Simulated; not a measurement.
# Density of states and valence spectrum of GdAu₂Si₂

GdAu₂Si₂ in the tetragonal space group I4/mmm, with a = 4.243 Å and c = 10.165 Å. Calculated with the LDA+U functional (a plane-wave cutoff of 420 eV and 10 × 10 × 10 k-points). An effective U acts on Gd f (6 eV). Each shell's density of states is weighted with its atomic cross section and its angular factor (unpolarised light, analyser at 60°) and broadened (Gaussian of 0.6 eV, Lorentzian of 0.05 eV growing by 0.03 eV per eV of depth). Moments: Gd 7.1 μB, half of them up and half down, so that they cancel. Other orders can lie lower.

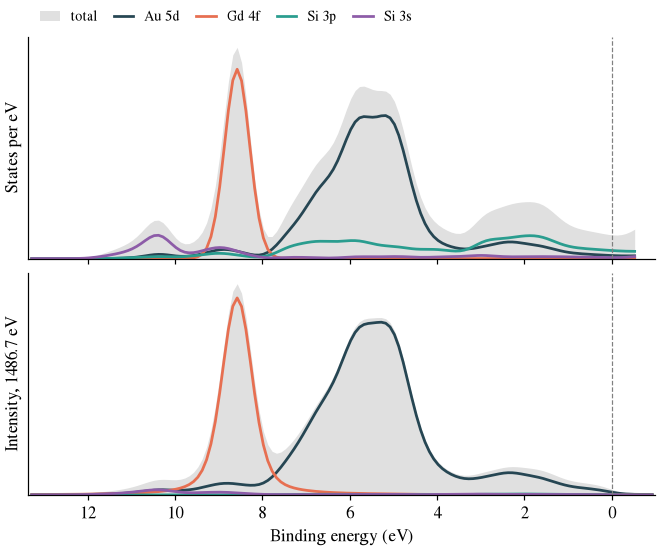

Of the filled states in the plot 48 % are Au 5d, but they give 66 % of the intensity that these states yield at 1486.7 eV, since their cross section per electron is the larger one. In the plot the spectrum peaks at 2.3 eV (Au 5d, 78 %), 5.3 eV (Au 5d, 97 %) and 8.6 eV (Gd 4f, 93 %).

The levels are Kohn–Sham ones, so measured peaks can lie elsewhere, and satellites and background are missing. Spin–orbit coupling is left out; it splits the Au 5d level in two, over 1 eV apart. The run says nothing on whether this crystal structure is the stable one.

Cost of the run (SCF, states at listed k-points and DOS, LDA+U, spin-polarised, GdSi2Au2, 10 atoms, k-mesh 10×10×10, cutoff 420 eV): 7.1 min of wall time on 2 threads of Arm Neoverse V2, shared host.
